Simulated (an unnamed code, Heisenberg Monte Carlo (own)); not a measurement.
**MnSe: checking a spin model with pencil and paper**

Given the computed couplings of MnSe, work out by hand what they imply, and check the program's own numbers.

Calculated with the unnamed code; PBEsol with U = 4 eV on Mn d; plane-wave spin-polarised DFT, collinear, PAW, exchange couplings from one run's states; PAW set soft_1.

Experimental background.

For MnSe, NaCl-type cubic (powder), “Structural and Magnetic Phase Transitions in MnTe-MnSe solid solutions” (2014, arxiv:1410.6562) quotes earlier work: ordering temperature (Neel temperature of cubic phase) about 130 K [literature value; sample partly (30%) converted to NiAs phase below about 270 K, stacking …].

The database entry behind the starting cell differs from later determinations by our own check (about 0.4 % short), so it need not match the best structure at ambient conditions.

In doubt: couplings from runs with rigid moments are approximate, which bears on exchange couplings and what follows from them.

### Step 1. Set-up

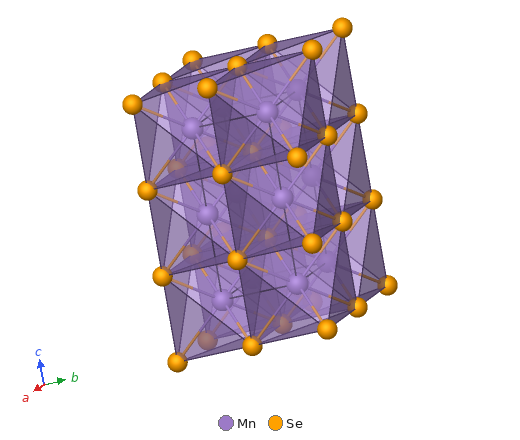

The cell as given, slightly off an axis (manganese light purple, selenium orange). Some periodic images of atoms are drawn too.

### Step 2. Given

input.yaml reads:

```yaml
crystal:
  lattice:
    - [0.0, 2.72, 2.72]
    - [2.72, 0.0, 2.72]
    - [5.44, 5.44, 0.0]
  atoms:
    - { symbol: Mn, position: [0.0, 0.0, 0.0], spin: 4.5 }
    - { symbol: Mn, position: [0.0, 0.0, 0.5], spin: -4.5 }
    - { symbol: Se, position: [0.5, 0.5, 0.25] }
    - { symbol: Se, position: [0.5, 0.5, 0.75] }
magnetization:
  spin_polarized: true
kpoints:
  mp_grid: { grid: [10, 10, 5] }
  band_path:
    path:
      - [0.0, 0.0, 0.0]
      - [0.0, 0.0, -0.5]
      - [0.3125, 0.625, 0.125]
      - [0.3125, 0.6875, 0.5]
      - [0.5, 0.5, 0.5]
      - [0.0, 0.0, 0.0]
      - [0.34375, 0.6875, 0.6875]
    npoints: 11
hamiltonian:
  xc: pbesol
  hubbard:
    sites: [{ species: Mn, l: d, u_eff: 4.0, starting_ns: occupation_matrices }]
    projectors: ortho-atomic
  pseudopotentials: { kind: paw, paw: { folder: soft_1 }, xc_functional: pbe }
scf:
  occupations: { method: fermi_dirac, width: 0.05 }
  lower_state_search: "off"
output:
  write_bands: true
  eigenstates:
    nscf_kmesh: { grid: [10, 10, 5] }
    top_band: c62
    exchange_couplings: { magnetic: [{ species: Mn }] }
checkpoint:
  read: ground.run
```

Run with:

```sh
$ dft run input.yaml --threads 4 --pin off --max-ram 8192MiB --backend cpu --events-out ev --progress --plain --runs-dir out
```

Numbers of over 12 decimals in the logs are rounded to 6 here.

What it wrote:

```text
hamiltonian.hubbard.sites[].starting_ns: atoms 0, 1 take their starting occupation matrices from occupation_matrices, whose run converged
Engine: dft, x86_64-unknown-linux-gnu
Pseudopotentials: kind: paw
Pseudopotential: Mn, paw, valence charge 15, recommended cutoff 420 eV (normal), soft_1/Mn.paw
Pseudopotential: Se, paw, valence charge 16, recommended cutoff 420 eV (normal), soft_1/Se.paw
[...]
k-point 1 ↑: bands = [... 27 lower, 8.9704, 8.9704, 9.8417, 9.8417, 12.8243, 12.9859, 12.9859, 13.0714, ... 8 higher]
  k-point 2 ↑: bands = [... 27 lower, 8.7497, 8.7497, 10.1146, 10.1146, 12.7018, 12.9196, 12.9196, 13.5924, ... 8 higher]
  k-point 57 ↓: bands = [... 27 lower, 6.5446, 7.1663, 7.9778, 9.1247, 12.4059, 13.2818, 13.3792, 13.4231, ... 8 higher]
Occupation matrices written to <dir>
[key lines of the parts left out:]
SCF converged after 2 iterations
Magnetization: 0.0000 μB (31.0000 up, 31.0000 down)
Free energy (F): -18585.324464 eV
Fermi energy:    10.829302 eV
```

Wall time 2.5 min (4 threads of Intel Xeon 6975P-C (Granite Rapids), shared host); peak memory 2.3 GiB; 9.7 min of CPU time.

This run about the antiferromagnetic state, at constrained moments, gave the couplings below. The convention is E = −Σ J_ij e_i·e_j over ordered pairs of unit vectors, so every pair counts twice and J > 0 favours parallel moments. The Mn atoms that carry the moments see the same couplings, so one of them stands for all; s is +1 for neighbours whose moment is parallel in this state and −1 for opposed ones.

| distance (Å) | neighbours z | s | J (meV) |
| --- | --- | --- | --- |
| 3.85 | 6 | +1 | 0.134 |
| 3.85 | 6 | -1 | 0.153 |
| 5.44 | 6 | -1 | -1.92 |
| 6.66 | 12 | +1 | -0.13 |
| 6.66 | 12 | -1 | -0.15 |
| 7.69 | 6 | +1 | -0.295 |
| 7.69 | 6 | +1 | -0.315 |
| 8.60 | 12 | +1 | -0.11 |
| 8.60 | 12 | -1 | -0.105 |
| 9.42 | 6 | -1 | -0.0325 |
| 9.42 | 2 | -1 | -0.0375 |

Shells beyond 9.42 Å are left out: from this cut on the running sum stays, over the next shells, within 2.5 % of the sum out to 10.9 Å, so closeness to the program's value is partly built in; the exercise shows the formula.

### Step 3. Mean-field temperature

In mean field each spin sees h = 2 J₀ m along its own direction, with J₀ = Σ z s J (the 2 comes from counting each pair twice). For classical unit spins m = coth x − 1/x with x = h/k_BT, which is x/3 for small x, so order sets in at k_BT = 2 J₀/3.

| distance (Å) | z × s × J | term (meV) | running J₀ (meV) | 2 J₀/3k_B (K) |
| --- | --- | --- | --- | --- |
| 3.85 | 6 × (+1) × (0.134) | 0.804 | 0.804 | 6.22 |
| 3.85 | 6 × (-1) × (0.153) | -0.918 | -0.114 | -0.882 |
| 5.44 | 6 × (-1) × (-1.92) | 11.5 | 11.4 | 88.2 |
| 6.66 | 12 × (+1) × (-0.13) | -1.56 | 9.85 | 76.2 |
| 6.66 | 12 × (-1) × (-0.15) | 1.80 | 11.6 | 90.1 |
| 7.69 | 6 × (+1) × (-0.295) | -1.77 | 9.88 | 76.4 |
| 7.69 | 6 × (+1) × (-0.315) | -1.89 | 7.99 | 61.8 |
| 8.60 | 12 × (+1) × (-0.11) | -1.32 | 6.67 | 51.6 |
| 8.60 | 12 × (-1) × (-0.105) | 1.26 | 7.93 | 61.3 |
| 9.42 | 6 × (-1) × (-0.0325) | 0.195 | 8.12 | 62.8 |
| 9.42 | 2 × (-1) × (-0.0375) | 0.075 | 8.20 | 63.4 |

With k_B = 0.08617 meV/K: T = 2 × 8.196 / (3 × 0.08617) = 63.4 K. The program, summing all shells, gives 64.5 K.

### Step 4. A check against total energies

The energy of a collinear order is −Σ z s J a spin, with the signs s of that order. Summed by program over every pair out to 10.9 Å, against the free energies of self-consistent runs at a smearing of 0.05 eV (meV a magnetic atom, above «antiferro q=(0,0,1/2) +−»; q in fractions of the reciprocal vectors of the smallest cell):

| typed order | from the couplings | self-consistent | largest moment (μB) |
| --- | --- | --- | --- |
| antiferro q=(0,1/2,1/2) +− | 22.2 | 28.6 | 4.53 |
| ferro + | 27.8 | 38.2 | 4.56 |

### Step 5. Results

```yaml
j0_from_the_table: 8.20 meV
mean_field_temperature_by_hand: 63.4 K
mean_field_temperature_of_the_program: 64.5 K
```

**Reading.** The table gives J₀ = 8.20 meV and a mean-field temperature of 63.4 K, 1.7 % from the program's value. Summed by distance, the neighbours at 5.44 Å support the order most, with 11.5 meV. The negative terms, 5 of 11, work against the order and lower J₀ by 7.46 meV together. The couplings miss the energies of the other orders by up to 27 %; leaving out the last 1 Å of pairs moves the sums by up to 0.0444 meV. Fluctuations lower the estimate: 34.7 K by Tyablikov, 36.1 K by Monte Carlo (own code), smoothed heat-capacity peak and 39.5 K by its susceptibility peak, against 64.5 K in mean field. Possible causes of the miss against experiment: the U used is a customary value (see the range over U); classical spins order lower than quantum ones.

To bear in mind: The temperatures are classical; the common factor (S+1)/S = 1.4 would raise each of them, so which level comes nearest to experiment can rest on a cancellation. On simple test lattices, Monte Carlo cells of this size put the heat-capacity peak about 5 % under the transition. In sibling runs with other settings (the kind of rotation, the Hubbard U and strain; 1 of 12 at rigid moments) the mean-field temperature, where this order stays the lowest by its couplings, runs from 83.6 to 227 K; it is not, or not firmly, in 6 (U = 6 eV on Mn d, isotropic strain +2 %, isotropic strain -4 % and U = 5 eV on Mn d, among others). This exercise is set only for crystals whose listed pairs give the program's mean-field value within 4 %, so that agreement is no test of the method. Temperatures are for classical spins of fixed length. The cell is a database entry; whether it is the phase that this substance takes at low temperature was not checked, so the results belong to this structure alone. The program's own search for lower states was off in the run that this rests on.

Calculation against experiment:

```
                quantity  measured  mean field, by hand     Tyablikov  Monte Carlo (own code), smoothed heat-capacity peak  its susceptibility peak
ordering temperature (K)       130         63 (-51.2 %)  35 (-73.3 %)                                         36 (-72.3 %)             40 (-69.6 %)
```

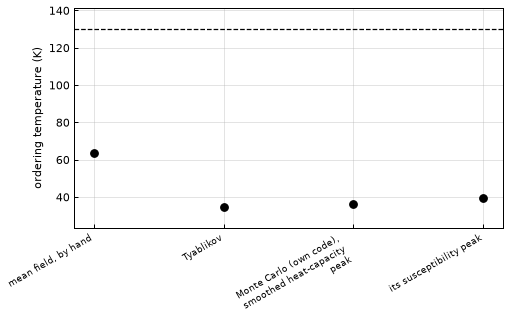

The ordering temperature by level; the dashed line is the measured value.

Measured values from arxiv:1410.6562 (2014).

How well it matches: For the ordering temperature, of the levels listed nearest comes mean field, by hand (-51.2 %) and farthest Tyablikov (-73.3 %). No cell relaxation is part of this session.

[Logs and program files are shortened in this print: banners, set-up blocks, solver, clock and traceback lines can be left out without a mark of their own.]

[Logs are printed without paths, hosts, clocks, repeated set-up lines and the standing remarks that a program may print on its own settings, such as how far it seeks lower states.]

[Hosts, paths, dates, database ids (printed as entryN), source tags and the programs' standing remarks are cut or masked in the printed files.]

[Where a cell is said to come from a database of computed structures, the database is the Materials Project.]
